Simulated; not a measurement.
**Run report: CsScI$_{3}$, single-point calculation**

The run: single-point calculation of CsScI$_{3}$ (Cm, 10 atoms in the cell). Method and program: DFT PBE, scalar-relativistic, plane waves, PAW, spin-polarised.

The structure derives from a Materials Project entry. Figures and captions count atoms from 1; the log counts them from 0 in places.

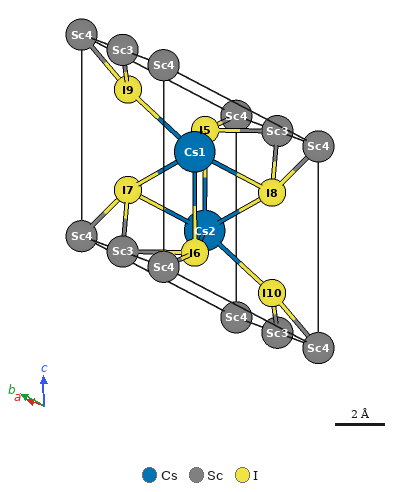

**Figure 1.** The structure (ball-and-stick view of the reduced cell, seen at an oblique angle; atoms are numbered from 1 in the order of the input). An atom can appear more than once, as a periodic image.

**The input**
```yaml
crystal:
  lattice:
    - [7.3573223355, -4.2518706456, 0.0]
    - [7.3573223355, 4.2518706456, 0.0]
    - [-0.0016498841, 0.0, 6.7315414889]
  atoms:
    - { symbol: Cs, position: [0.33324142, 0.33324142, 0.24961723] }
    - { symbol: Cs, position: [0.6667594128, 0.6667594128, 0.7578104892] }
    - { symbol: Sc, position: [0.0, 0.0, 0.5], spin: 0.14 }
    - { symbol: Sc, position: [0.0, 0.0, 0.0], spin: 0.14 }
    - { symbol: I, position: [0.66566995, 0.16713654, 0.74981673] }
    - { symbol: I, position: [0.33433005, 0.83286346, 0.25018327] }
    - { symbol: I, position: [0.16713654, 0.66566995, 0.74981673] }
    - { symbol: I, position: [0.83286346, 0.33433005, 0.25018327] }
    - { symbol: I, position: [0.16717212, 0.16717212, 0.74983028] }
    - { symbol: I, position: [0.83282788, 0.83282788, 0.25016972] }
magnetization:
  spin_polarized: true
basis:
  ecutwfc: 420
  fft_grid_basis: typed
kpoints:
  mp_grid: { grid: [4, 4, 4] }
hamiltonian:
  xc: pbe
  pseudopotentials: { kind: paw }
scf:
  occupations: { method: gaussian, width: 0.05 }
output:
  forces: true
  stress: true
  eigenvalues: true
  bader: true
  write_density: true
  volumetric_format: npy
  populations: true
```

Hardware: 2 threads of Arm Neoverse N1, 98 GiB of memory available, shared host.

Command:
```bash
dft run input.yaml --threads 2 --pin off --max-ram 4096MiB --backend cpu --events-out ev --progress --plain --runs-dir out
```

**What the program printed**
```
Engine: dft, aarch64-unknown-linux-gnu
Pseudopotentials: kind: paw
Pseudopotential: Cs, paw, valence charge 9, recommended cutoff 420 eV (normal), Cs.paw
Pseudopotential: Sc, paw, valence charge 11, recommended cutoff 420 eV (normal), Sc.paw
Pseudopotential: I, paw, valence charge 17, recommended cutoff 420 eV (normal), I.paw
Functional definition: PBE
  parameter kappa = 0.804
  parameter beta = 0.06672455060314922
  exchange = pbe_x(kappa = kappa, mu = beta*pi^2/3)
  correlation = pbe_c(beta = beta)
Crystal: 10 atoms, lattice volume = 421.157 Å³
Basis set: ecut = 420 eV, 8189 PW (Γ), exchange–correlation on 120×120×90 points (8 copies of the dense FFT grid, shifted against one another)
Bands: 86, of which v1, the nominal top of the filled ones, is band 71 counted from 1 (70 counted from 0)
Symmetry: 2 space group operations
Space group: Cm (ITA 8), of the structure as read, at distance tolerance 7.5e-5 Å
Magnetic group: BNS 8.32 (UNI 39), of the structure as read, at distance tolerance 7.5e-5 Å
k-points: 24 of 64 (time reversal used)
Non-local potential: Cs, projectors of the file, l = 0: 3, l = 1: 2, l = 2: 2, l = 3: 2
Non-local potential: Sc, projectors of the file, l = 0: 3, l = 1: 2, l = 2: 3, l = 3: 1
Non-local potential: I, projectors of the file, l = 0: 2, l = 1: 2, l = 2: 2, l = 3: 2
PAW form: soft (Blöchl's): semilocal exchange-correlation on the pseudo side does not see the compensation charge
PAW one-centre angular grid: Cs, 194 points (default); XC on 64 Gauss nodes
PAW one-centre angular grid: Sc, 590 points (default); XC on 64 Gauss nodes
PAW one-centre angular grid: I, 590 points (default); XC on 64 Gauss nodes
Initial density: superposition of atomic densities (chi_scale 0.1, normalization cell, long waves kept (reshape's long-wave potential 0.00 eV rms))
Starting moments: Σ|m| = 0.28 μB on 2 of 10 sites
Initial wavefunctions: pseudopotential atomic-orbital guess
Functional: x = pbe(κ = 0.804, μ = 0.2195149727645171), c = pbe(β = 0.06672455060314922)
SCF iter   1: F=—  HF=-60709.326488 eV  |F-HF|=—  |Δ(HF+E_count)|=         —  Δρ=2.82e-2 (↑2.82e-2 ↓2.55e-2)  dr2=3.54e1  dr2_m=1.91e-2  M=0.499 μB ∫|m|=0.561 μB  β_m=0.30  ethr=3.10e-3  ⟨swp⟩=9.0  Hψ=19353  notcnv=0  defer=21
Mixer restart at iter 1: flushing history
preconditioner: auto → Kerker (q_TF=auto, 2.276 Å⁻¹)  [metal: Δε(μ)=0.009 eV  Ē_g=8.159 eV  σ=0.050 eV  W_gap=0.10  n_scr=82 (ndim 8)  ℏωp=14.2 eV  f_vac=0.036  D(μ)=10.34/eV (n_scr^D=70)]
spin=Collinear: Kerker preconditioning applied to the charge; magnetization (m = ρ↑ − ρ↓) channel mixes plain (no charge-response kernel on spin).
SCF iter   2: F=—  HF=-60707.354889 eV  |F-HF|=—  |Δ(HF+E_count)|=    1.97e0  Δρ=1.72e-2 (↑1.72e-2 ↓1.62e-2)  dr2=1.69e1  dr2_m=4.11e-3  M=0.492 μB ∫|m|=0.533 μB  β_m=0.55  ethr=3.10e-3  ⟨swp⟩=4.0  Hψ=7785  notcnv=0  defer=286
SCF iter   3: F=—  HF=-60703.964753 eV  |F-HF|=—  |Δ(HF+E_count)|=    3.39e0  Δρ=4.47e-3 (↑4.47e-3 ↓4.23e-3)  dr2=1.07e0  dr2_m=8.58e-4  M=0.462 μB ∫|m|=0.499 μB  β_m=0.73  ethr=3.10e-3  ⟨swp⟩=4.7  Hψ=7896  notcnv=0  defer=296
SCF iter   4: F=—  HF=-60703.928730 eV  |F-HF|=—  |Δ(HF+E_count)|=   3.60e-2  Δρ=2.09e-3 (↑2.09e-3 ↓1.84e-3)  dr2=1.58e-1  dr2_m=3.19e-4  M=0.419 μB ∫|m|=0.459 μB  β_m=0.87  ethr=7.52e-4  ⟨swp⟩=3.6  Hψ=6841  notcnv=0  defer=310
SCF iter   5: F=—  HF=-60703.916448 eV  |F-HF|=—  |Δ(HF+E_count)|=   1.23e-2  Δρ=9.47e-4 (↑9.47e-4 ↓7.69e-4)  dr2=2.85e-2  dr2_m=1.42e-4  M=0.422 μB ∫|m|=0.458 μB  β_m=0.93  ethr=1.11e-4  ⟨swp⟩=4.0  Hψ=7175  notcnv=0  defer=310
SCF iter   6: F=—  HF=-60703.919276 eV  |F-HF|=—  |Δ(HF+E_count)|=   2.83e-3  Δρ=4.62e-4 (↑4.62e-4 ↓3.57e-4)  dr2=7.48e-3  dr2_m=4.64e-5  M=0.433 μB ∫|m|=0.469 μB  β_m=0.96  ethr=2.01e-5  ⟨swp⟩=3.2  Hψ=8518  notcnv=0  defer=311
SCF iter   7: F=—  HF=-60703.919150 eV  |F-HF|=—  |Δ(HF+E_count)|=   1.26e-4  Δρ=1.28e-4 (↑1.28e-4 ↓1.23e-4)  dr2=6.41e-4  dr2_m=1.55e-6  M=0.439 μB ∫|m|=0.477 μB  β_m=0.98  ethr=5.27e-6  ⟨swp⟩=2.9  Hψ=8160  notcnv=0  defer=312
SCF iter   8: F=—  HF=-60703.919370 eV  |F-HF|=—  |Δ(HF+E_count)|=   2.21e-4  Δρ=7.93e-5 (↑7.93e-5 ↓5.34e-5)  dr2=1.84e-4  dr2_m=1.34e-6  M=0.441 μB ∫|m|=0.480 μB  β_m=0.99  ethr=4.51e-7  ⟨swp⟩=2.0  Hψ=7518  notcnv=0  defer=312
SCF iter   9: F=—  HF=-60703.919396 eV  |F-HF|=—  |Δ(HF+E_count)|=   2.57e-5  Δρ=2.58e-5 (↑2.58e-5 ↓2.18e-5)  dr2=2.51e-5  dr2_m=6.11e-8  M=0.441 μB ∫|m|=0.480 μB  β_m=0.99  ethr=1.29e-7  ⟨swp⟩=2.0  Hψ=7520  notcnv=0  defer=312
SCF iter  10: F=—  HF=-60703.919392 eV  |F-HF|=—  |Δ(HF+E_count)|=   3.84e-6  Δρ=1.02e-5 (↑1.02e-5 ↓9.74e-6)  dr2=3.88e-6  dr2_m=1.14e-8  M=0.442 μB ∫|m|=0.481 μB  β_m=1.00  ethr=1.77e-8  ⟨swp⟩=2.3  Hψ=7585  notcnv=0  defer=312
SCF iter  11: F=—  HF=-60703.919393 eV  |F-HF|=—  |Δ(HF+E_count)|=   8.74e-7  Δρ=4.67e-6 (↑4.67e-6 ↓3.70e-6)  dr2=9.57e-7  dr2_m=2.82e-9  M=0.442 μB ∫|m|=0.481 μB  β_m=1.00  ethr=2.73e-9  ⟨swp⟩=2.1  Hψ=7364  notcnv=0  defer=312
SCF iter  12: F=—  HF=-60703.919394 eV  |F-HF|=—  |Δ(HF+E_count)|=   5.57e-7  Δρ=6.01e-6 (↑6.01e-6 ↓2.31e-6)  dr2=5.51e-7  dr2_m=1.93e-8  M=0.442 μB ∫|m|=0.481 μB  β_m=1.00  ethr=6.74e-10  ⟨swp⟩=2.2  Hψ=6686  notcnv=0  defer=312
SCF iter  13: F=—  HF=-60703.919394 eV  |F-HF|=—  |Δ(HF+E_count)|=   1.29e-7  Δρ=2.50e-6 (↑2.50e-6 ↓1.12e-6)  dr2=1.53e-7  dr2_m=2.98e-9  M=0.442 μB ∫|m|=0.481 μB  β_m=1.00  ethr=3.88e-10  ⟨swp⟩=2.0  Hψ=6161  notcnv=0  defer=312
SCF iter  14: F=—  HF=-60703.919394 eV  |F-HF|=—  |Δ(HF+E_count)|=   5.72e-8  Δρ=2.49e-6 (↑2.49e-6 ↓7.36e-7)  dr2=9.18e-8  dr2_m=3.73e-9  M=0.442 μB ∫|m|=0.481 μB  β_m=1.00  ethr=1.08e-10  ⟨swp⟩=2.5  Hψ=6815  notcnv=0  defer=312
SCF iter  15: F=—  HF=-60703.919394 eV  |F-HF|=—  |Δ(HF+E_count)|=   1.06e-8  Δρ=1.35e-6 (↑1.35e-6 ↓4.47e-7)  dr2=2.95e-8  dr2_m=9.82e-10  M=0.442 μB ∫|m|=0.481 μB  β_m=1.00  ethr=6.46e-11  ⟨swp⟩=1.8  Hψ=4272  notcnv=0  defer=312
SCF iter  16: F=-60703.919394 eV  HF=-60703.919394 eV  |F-HF|=4.37e-10  |Δ(HF+E_count)|=  7.86e-10  Δρ=1.78e-7 (↑1.78e-7 ↓1.35e-7)  dr2=8.67e-10  dr2_m=5.22e-12  M=0.442 μB ∫|m|=0.481 μB  ethr=2.08e-11  ⟨swp⟩=15.1  Hψ=21719  notcnv=0
SCF 1 converged in 16 iterations: F = -60703.919394 eV  dr2 = 8.67e-10
  greatest PAW one-centre occupation: 0.999 electrons in one spin orbital (limit 2), on the I atom at site 9 (counted from 0), in its partial waves of l = 2
```

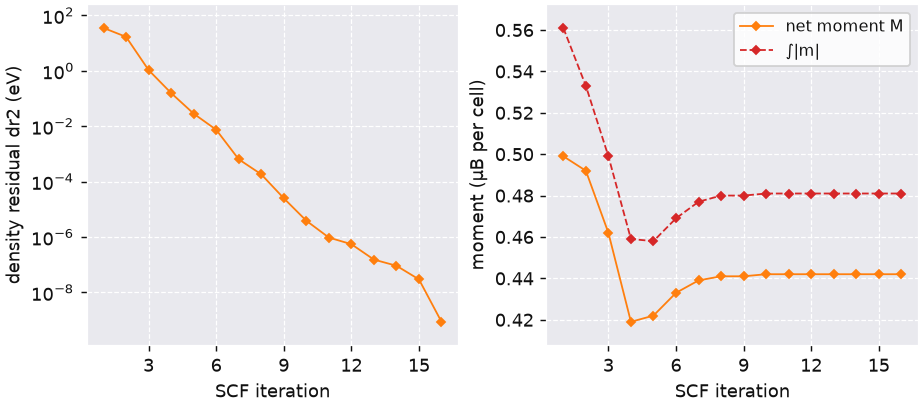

**Figure 2.** Convergence of the self-consistent field: density residual dr2 and magnetic moment against the SCF iteration. The residual falls at every step. The net moment stays at 0.4 μB per cell.

```
SCF converged after 16 iterations
Magnetization: 0.4418 μB (71.2209 up, 70.7791 down)
Absolute magnetization: 0.4820 μB (∫|ρ↑−ρ↓|, with the PAW one-centre terms)
Spin contamination: 0.0007 ħ² per cell (⟨S²⟩ above its minimum at these occupations)
Per-site moments (μB) at R_I (Å): [(0.002661770369630003, 1.7150359212185229), (0.002577898959288974, 1.6983896232571838), (0.14160061397344342, 1.229030782801091), (0.14180099467134347, 1.2298438339655249), (4.679265234664215e-5, 1.2297937129028136), (4.678985260348824e-5, 1.229793712902814), (4.679265234667263e-5, 1.2297937129028136), (4.6789852603449114e-5, 1.229793712902814), (-1.630176897129908e-5, 1.229030782801091), (-1.6310251436543696e-5, 1.229030782801091)]
Free energy (F): -60703.919394 eV
Harris-Foulkes:  -60703.919394 eV  (|F-HF|=4.37e-10)
Internal energy: -60703.913214 eV  (E = F + TS)
E sigma→0 (E₀):  -60703.916304 eV
Entropy (-TS):   -0.006180 eV (-0.618 meV/atom)
Fermi energy:    7.644413 eV
--- Per-component energies (eV) ---
  E_band       = -2830.969082
  E_kinetic    = 1941.274905
  E_local      = -16835.186352  (includes V_loc(G=0)·N_el)
  E_nonlocal   = -313.856288
  E_hartree    = 8220.874811
  E_xc         = -1326.778336
  E_vxc        = -1284.308822  (∫ρ·V_xc dr)
  E_paw        = -40946.416601  (= ΣΔE_a)
  E_vpaw       = -2780.643647  (= ΣTr[D̂ρ^β])
  E_aug_tail   = -0.000003  (compensation charges beyond the density's cutoff)
  E_ewald      = -11443.825350
  E_smearing   = -0.006180  (= −TS)
  E_closure    = 0.000000  (closes the sum)
  Σ components = -60703.919394   (vs F -60703.919394, Δ=0.00e0)
--- Forces (eV/Å), atoms counted from 1 ---
  atom   1  Cs     0.00081916    -0.00000000     0.00261655
  atom   2  Cs    -0.00084797     0.00000000    -0.02602170
  atom   3  Sc    -0.00000443    -0.00000000     0.00077511
  atom   4  Sc     0.00000949     0.00000000     0.00036411
  atom   5  I      0.04001610    -0.06974391     0.00388440
  atom   6  I     -0.04032005     0.07026420     0.00350158
  atom   7  I      0.04001610     0.06974391     0.00388440
  atom   8  I     -0.04032005    -0.07026420     0.00350158
  atom   9  I     -0.07644972    -0.00000000     0.00538073
  atom  10  I      0.07708165     0.00000000     0.00211181
  max |Σ_I F_I| component: 1.43e-6 eV/Å
--- Stress (GPa, compression-positive) ---
        0.016849       0.000000       0.003419
        0.000000       0.000830      -0.000000
        0.003419      -0.000000      -0.271234
  P = ⅓ Tr σ = -0.0845 GPa (-0.845 kbar)
--- Band table (eV; the first three rows and the last of 48) ---
  k-point 0 ↑: bands = ["-43.3905", "-43.3768", "-39.0409", "-39.0405", "-39.0392", "-39.0390", "-39.0388", "-39.0387", "-39.0381", "-39.0378", "-39.0364", "-39.0362", "-39.0361", "-39.0359", "-39.0136", "-39.0133", "-39.0120", "-39.0117", "-39.0116", "-39.0113", "-38.9938", "-38.9935", "-38.9920", "-38.9920", "-38.9919", "-38.9917", "-38.9915", "-38.9914", "-38.9902", "-38.9902", "-38.9899", "-38.9899", "-22.1687", "-22.1686", "-22.1465", "-22.1463", "-21.8883", "-21.7196", "-16.0534", "-16.0507", "-7.1034", "-6.6597", "-6.6591", "-6.5986", "-6.5228", "-6.5217", "-2.9174", "-2.8930", "-2.8930", "-2.8776", "-2.8520", "-2.8519", "1.2744", "1.8231", "2.1649", "2.5740", "2.5764", "2.7560", "2.7565", "2.8956", "2.8988", "3.3970", "3.4000", "3.5111", "3.5123", "3.6879", "4.1746", "4.1767", "4.2705", "4.5275", "6.6284", "7.4497", "7.4527", "8.2448", "8.2449", "8.4728", "8.5703", "8.5709", "8.8942", "9.3344", "9.4505", "9.4534", "9.7316", "9.8650", "10.1529", "10.1551"]
  k-point 1 ↑: bands = ["-43.3885", "-43.3788", "-39.0409", "-39.0406", "-39.0392", "-39.0391", "-39.0388", "-39.0387", "-39.0381", "-39.0378", "-39.0364", "-39.0362", "-39.0361", "-39.0359", "-39.0136", "-39.0133", "-39.0120", "-39.0117", "-39.0116", "-39.0113", "-38.9938", "-38.9935", "-38.9921", "-38.9920", "-38.9919", "-38.9917", "-38.9916", "-38.9915", "-38.9902", "-38.9902", "-38.9899", "-38.9899", "-22.1655", "-22.1653", "-22.1497", "-22.1496", "-21.8639", "-21.7447", "-16.0529", "-16.0509", "-7.0397", "-6.6852", "-6.6380", "-6.6374", "-6.5410", "-6.5400", "-2.8952", "-2.8951", "-2.8942", "-2.8747", "-2.8653", "-2.8653", "1.4007", "1.6928", "2.3695", "2.3715", "2.4743", "2.6168", "2.6190", "3.0626", "3.0632", "3.4675", "3.4686", "3.7146", "3.7162", "3.7539", "3.7931", "4.2649", "4.2662", "4.3825", "6.9384", "7.5504", "7.5530", "8.0750", "8.0753", "8.4513", "8.7875", "8.7875", "9.0852", "9.1169", "9.3016", "9.3034", "9.4646", "9.4659", "9.6666", "9.9033"]
  k-point 2 ↑: bands = ["-43.3839", "-43.3834", "-39.0409", "-39.0406", "-39.0391", "-39.0391", "-39.0388", "-39.0388", "-39.0381", "-39.0378", "-39.0364", "-39.0362", "-39.0361", "-39.0359", "-39.0136", "-39.0133", "-39.0120", "-39.0117", "-39.0116", "-39.0113", "-38.9938", "-38.9935", "-38.9921", "-38.9920", "-38.9919", "-38.9917", "-38.9916", "-38.9916", "-38.9902", "-38.9902", "-38.9899", "-38.9899", "-22.1578", "-22.1576", "-22.1575", "-22.1573", "-21.8047", "-21.8046", "-16.0522", "-16.0513", "-6.8745", "-6.8727", "-6.5881", "-6.5875", "-6.5872", "-6.5867", "-2.8893", "-2.8892", "-2.8866", "-2.8865", "-2.8731", "-2.8715", "1.6031", "1.6054", "2.3589", "2.3611", "2.3613", "2.3633", "2.9802", "2.9825", "3.3215", "3.3222", "3.3287", "3.3291", "4.0681", "4.0690", "4.1534", "4.1540", "4.1564", "4.1583", "7.6797", "7.6800", "7.7934", "7.7950", "7.7950", "7.7965", "9.0774", "9.0787", "9.0803", "9.0805", "9.1797", "9.1852", "9.5981", "9.5986", "9.6226", "9.6242"]
  k-point 23 ↓: bands = ["-43.2522", "-43.2519", "-39.0416", "-39.0413", "-39.0398", "-39.0397", "-39.0395", "-39.0394", "-39.0387", "-39.0384", "-39.0371", "-39.0368", "-39.0368", "-39.0365", "-39.0134", "-39.0130", "-39.0118", "-39.0115", "-39.0114", "-39.0111", "-38.9938", "-38.9935", "-38.9919", "-38.9919", "-38.9918", "-38.9916", "-38.9916", "-38.9914", "-38.9899", "-38.9899", "-38.9896", "-38.9896", "-21.9998", "-21.9997", "-21.9991", "-21.9990", "-21.7164", "-21.7163", "-16.0512", "-16.0503", "-6.7885", "-6.7880", "-6.6857", "-6.6852", "-6.5887", "-6.5882", "-2.8729", "-2.8714", "-2.8681", "-2.8672", "-2.8487", "-2.8479", "1.9434", "1.9456", "2.2796", "2.2798", "2.5657", "2.5674", "2.7674", "2.7698", "3.2091", "3.2096", "3.2757", "3.2773", "3.7347", "3.7371", "3.8579", "3.8612", "4.2023", "4.2043", "7.8944", "7.8947", "8.0789", "8.0792", "8.1047", "8.1049", "8.7021", "8.7025", "9.1486", "9.1531", "10.0380", "10.0489", "10.2132", "10.2286", "10.4512", "10.4610"]
--- Löwdin populations: 10 sites ---
  site symbol       q [e]    m [muB]
     0     Cs      8.2827     0.0038
     1     Cs      8.2827     0.0038
     2     Sc     10.4311     0.1999
     3     Sc     10.4311     0.2000
     4      I     17.3602    -0.0008
     5      I     17.3602    -0.0008
     6      I     17.3602    -0.0008
     7      I     17.3602    -0.0008
     8      I     17.3595    -0.0009
     9      I     17.3595    -0.0009
  spilling = 0.002906 (of n_electrons = 142.000000)
--- Bader charges: 10 sites ---
  site symbol  charge [e]  shift [e]    m [muB]
     0     Cs      0.8426     0.0000     0.0047
     1     Cs      0.8425     0.0000     0.0047
     2     Sc      1.3943     0.0001     0.1541
     3     Sc      1.3943     0.0001     0.1543
     4      I     -0.7457     0.0000     0.0208
     5      I     -0.7457     0.0000     0.0208
     6      I     -0.7457     0.0000     0.0208
     7      I     -0.7457     0.0000     0.0208
     8      I     -0.7455     0.0000     0.0206
     9      I     -0.7455     0.0000     0.0206
  estimated error of the sums over rays = 2.3e-4 e
```

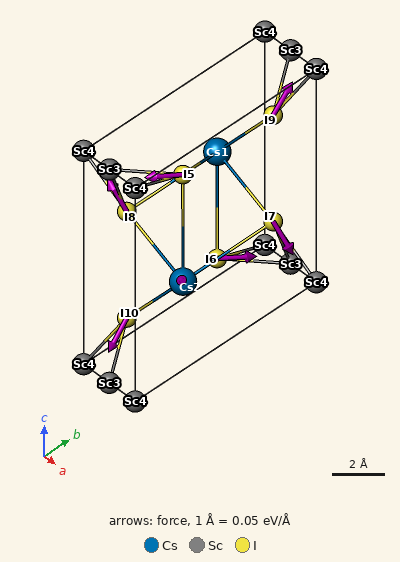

**Figure 3.** Forces on the atoms as pink arrows (ball-and-stick view of the reduced cell, seen slightly off an axis; atoms are numbered from 1 in the order of the input); the smallest are left out. The largest act on all 6 I atoms (0.08 eV/Å); Cs2 (0.03 eV/Å). The geometry is not a stationary point of this energy.

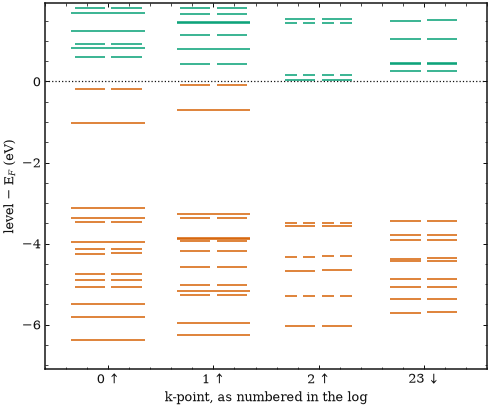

**Figure 4.** Kohn–Sham levels near the Fermi level (dotted) at the few k-points that the log prints; levels within 0.02 eV of each other stand side by side. The system is metallic on the full mesh.

**Key numbers**

| quantity | value |
| --- | --- |
| outcome | converged |
| space group (tolerance 0.01 Å) | Cm (8) |
| electrons treated | 142 |
| free energy | −60703.9194 eV |
| Fermi energy | 7.644 eV |
| gap on the k-point mesh | none (metallic) |
| net moment of the cell | 0.44 μB |
| integrated absolute moment | 0.48 μB |
| pressure | −0.08 GPa |
| largest force (length of the vector) | 0.081 eV/Å |
| wall time | 7 min (CPU time 14 min) |
| peak memory | 1.5 GiB |
